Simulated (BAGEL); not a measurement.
**C3H6O (acetone) at HF/cc-pVDZ (density fitting with qzvpp-jkfit)**

Aim: the energy change on altering one bond length of C3H6O (acetone) at HF/cc-pVDZ (density fitting with qzvpp-jkfit), from 2 runs. 

The calculation is run with BAGEL 1.2.2.

3 further runs of the same task are left out: 3 set aside as unsound or not needed. Runs told in other sessions of the task aren't counted.

**What was measured.**

NIST CCCBDB quotes, for the gas: dipole moment 2.88 D.

The results are compared with them further down.

**1. The molecule**

C3H6O: 10 atoms, total charge 0, spin state singlet. SMILES: `CC(C)=O`. The shape is that of a PBE0-D4/def2-TZVP optimisation.

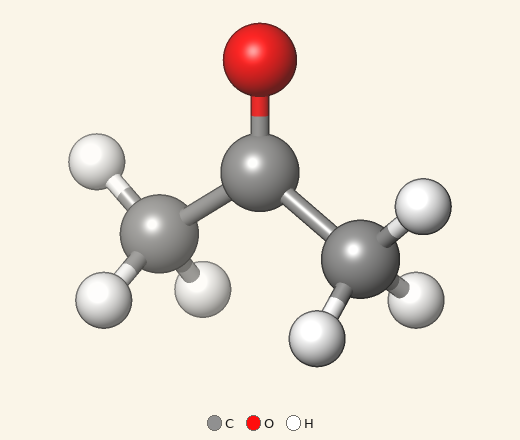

The structure, seen from a chosen angle (carbon grey, oxygen red, hydrogen white).

**2. The energy at HF/cc-pVDZ (density fitting with qzvpp-jkfit)**

input.json

```json
{ "bagel": [

{
  "title": "molecule",
  "basis": "cc-pvdz.json",
  "df_basis": "qzvpp-jkfit",
  "angstrom": true,
  "geometry": [
    { "atom": "C", "xyz": [      -0.763500,       0.843700,      -0.605500 ] },
    { "atom": "C", "xyz": [       0.498000,       0.046700,      -0.400600 ] },
    { "atom": "C", "xyz": [       0.525100,      -0.866200,       0.797100 ] },
    { "atom": "O", "xyz": [       1.435000,       0.134800,      -1.154100 ] },
    { "atom": "H", "xyz": [      -1.637300,       0.186500,      -0.611300 ] },
    { "atom": "H", "xyz": [      -0.898500,       1.540800,       0.227000 ] },
    { "atom": "H", "xyz": [      -0.707800,       1.399400,      -1.539600 ] },
    { "atom": "H", "xyz": [      -0.233900,      -1.646100,       0.683600 ] },
    { "atom": "H", "xyz": [       1.506700,      -1.325600,       0.895800 ] },
    { "atom": "H", "xyz": [       0.276100,      -0.314000,       1.707400 ] }
  ]
},

{ "title": "hf" },

{ "title": "print", "file": "orbitals.molden", "orbitals": true }

]}
```

The basis set cc-pVDZ is read from a file made from the Basis Set Exchange's data (not shown).

Run with:

```console
$ BAGEL_NUM_THREADS=1 BAGEL input.json > input.out
```

Standard output:

```text
* using 1 threads per process

  ===============================================================
  ===============================================================

  *** Geometry ***

  { "atom" : "C", "xyz" : [     -1.442806,      1.594362,     -1.144229 ] },
  { "atom" : "C", "xyz" : [      0.941084,      0.088250,     -0.757024 ] },
  { "atom" : "C", "xyz" : [      0.992295,     -1.636881,      1.506301 ] },
  { "atom" : "O", "xyz" : [      2.711757,      0.254735,     -2.180933 ] },
  { "atom" : "H", "xyz" : [     -3.094049,      0.352434,     -1.155190 ] },
  { "atom" : "H", "xyz" : [     -1.697919,      2.911690,      0.428968 ] },
  { "atom" : "H", "xyz" : [     -1.337548,      2.644483,     -2.909422 ] },
  { "atom" : "H", "xyz" : [     -0.442007,     -3.110678,      1.291817 ] },
  { "atom" : "H", "xyz" : [      2.847250,     -2.505021,      1.692817 ] },
  { "atom" : "H", "xyz" : [      0.521753,     -0.593374,      3.226518 ] },

  Number of auxiliary basis functions:      410

  Since a DF basis is specified, we compute 2- and 3-index integrals:
    o Being stored without compression. Storage requirement is 0.024 GB

  Number of basis functions:       86
  Number of electrons      :       32

    * METHOD: MOLECULE                             0.20

  *** RHF ***

  === Nuclear Repulsion ===
   119.9187136034

      * DIIS with orbital gradients will be used.

  === RHF iteration (cc-pvdz.json) ===
      0       -191.74159827          0.01602085           0.05
      1       -191.90057550          0.01056932           0.05
      2       -191.97234511          0.00252545           0.05
      3       -191.97688987          0.00090304           0.05
      4       -191.97750768          0.00016503           0.05
      5       -191.97756934          0.00006178           0.06
      6       -191.97757843          0.00001522           0.05
      7       -191.97757879          0.00000356           0.05
      8       -191.97757881          0.00000133           0.05
      9       -191.97757881          0.00000032           0.05
     10       -191.97757881          0.00000009           0.05
     11       -191.97757881          0.00000004           0.05
     12       -191.97757881          0.00000002           0.05
     13       -191.97757881          0.00000001           0.05
    * SCF iteration converged.

    * Permanent dipole moment:
           (    0.966259,     0.090710,    -0.777168) a.u.

    * METHOD: HF                                   0.83

    * METHOD: PRINT                                0.02

  ===============================================================
```

Wall time 1.2 s (1 thread of Arm Neoverse V1, shared host).

**3. The distorted shape**

input.json

```json
{ "bagel" : [

{
  "title" : "molecule",
  "basis" : "cc-pvdz.json",
  "df_basis" : "qzvpp-jkfit",
  "angstrom" : "true",
  "geometry" : [
    { "atom" : "C", "xyz" : [      -1.141923,       1.082783,      -0.666966 ] },
    { "atom" : "C", "xyz" : [       0.498000,       0.046700,      -0.400600 ] },
    { "atom" : "C", "xyz" : [       0.525100,      -0.866200,       0.797100 ] },
    { "atom" : "O", "xyz" : [       1.435000,       0.134800,      -1.154100 ] },
    { "atom" : "H", "xyz" : [      -2.015723,       0.425583,      -0.672766 ] },
    { "atom" : "H", "xyz" : [      -1.276923,       1.779883,       0.165534 ] },
    { "atom" : "H", "xyz" : [      -1.086223,       1.638483,      -1.601066 ] },
    { "atom" : "H", "xyz" : [      -0.233900,      -1.646100,       0.683600 ] },
    { "atom" : "H", "xyz" : [       1.506700,      -1.325600,       0.895800 ] },
    { "atom" : "H", "xyz" : [       0.276100,      -0.314000,       1.707400 ] }
  ]
},

{
  "title" : "hf",
  "charge" : 0
},

{
  "title" : "print",
  "file" : "orbitals.molden",
  "orbitals" : "true"
}

]}
```

The basis set cc-pVDZ is read from a file made from the Basis Set Exchange's data (not shown).

Run with:

```console
$ BAGEL_NUM_THREADS=1 BAGEL input.json > input.out
```

Standard output:

```text
* using 1 threads per process

  ===============================================================
  ===============================================================

  *** Geometry ***

  { "atom" : "C", "xyz" : [     -2.157922,      2.046163,     -1.260383 ] },
  { "atom" : "C", "xyz" : [      0.941084,      0.088250,     -0.757024 ] },
  { "atom" : "C", "xyz" : [      0.992295,     -1.636881,      1.506301 ] },
  { "atom" : "O", "xyz" : [      2.711757,      0.254735,     -2.180933 ] },
  { "atom" : "H", "xyz" : [     -3.809164,      0.804235,     -1.271343 ] },
  { "atom" : "H", "xyz" : [     -2.413035,      3.363491,      0.312814 ] },
  { "atom" : "H", "xyz" : [     -2.052664,      3.096284,     -3.025576 ] },
  { "atom" : "H", "xyz" : [     -0.442007,     -3.110678,      1.291817 ] },
  { "atom" : "H", "xyz" : [      2.847250,     -2.505021,      1.692817 ] },
  { "atom" : "H", "xyz" : [      0.521753,     -0.593374,      3.226518 ] },

  Number of auxiliary basis functions:      410

  Since a DF basis is specified, we compute 2- and 3-index integrals:
    o Being stored without compression. Storage requirement is 0.024 GB

  Number of basis functions:       86
  Number of electrons      :       32

    * METHOD: MOLECULE                             0.19

  *** RHF ***

  === Nuclear Repulsion ===
   112.3157520505

      * DIIS with orbital gradients will be used.

  === RHF iteration (cc-pvdz.json) ===
      0       -191.68475874          0.01687949           0.05
      1       -191.82562154          0.01211328           0.05
      2       -191.91569522          0.00256444           0.05
      3       -191.92040092          0.00084083           0.05
      4       -191.92113793          0.00023102           0.05
      5       -191.92122863          0.00009672           0.05
      6       -191.92124745          0.00005881           0.05
      7       -191.92125335          0.00001100           0.05
      8       -191.92125348          0.00000534           0.05
      9       -191.92125350          0.00000142           0.05
     10       -191.92125350          0.00000048           0.05
     11       -191.92125350          0.00000017           0.05
     12       -191.92125350          0.00000006           0.05
     13       -191.92125350          0.00000002           0.05
     14       -191.92125350          0.00000001           0.05
     15       -191.92125350          0.00000001           0.05
    * SCF iteration converged.

    * Permanent dipole moment:
           (    0.818128,     0.198757,    -0.816185) a.u.

    * METHOD: HF                                   0.90

    * METHOD: PRINT                                0.02

  ===============================================================
```

Run time: 1.2 s. Hardware: 1 thread of Arm Neoverse V1, shared host.

**4. Outcome**

At HF/cc-pVDZ (density fitting with qzvpp-jkfit):

```
                                                         quantity          value
                                        first shape: total energy  -191.97758 Eh
                                       first shape: dipole moment         3.16 D
                                         first shape: HOMO energy      -11.11 eV
                                         first shape: LUMO energy        4.36 eV
                                       first shape: HOMO–LUMO gap       15.46 eV
                                    distorted shape: total energy  -191.92125 Eh
                                   distorted shape: dipole moment         2.98 D
                                     distorted shape: HOMO energy      -10.14 eV
                                     distorted shape: LUMO energy        4.33 eV
                                   distorted shape: HOMO–LUMO gap       14.47 eV
energy change with the C1–C2 bond stretched from 1.506 to 1.958 Å       1.533 eV
```

What this shows: With the C1–C2 bond stretched from 1.506 to 1.958 Å the energy rises by 1.53 eV (148 kJ/mol). The first shape isn't relaxed at this level, so the change isn't measured from a minimum. The measured dipole moment is 2.88 D (NIST CCCBDB); the computed value is 0.28 D (10 %) too high.
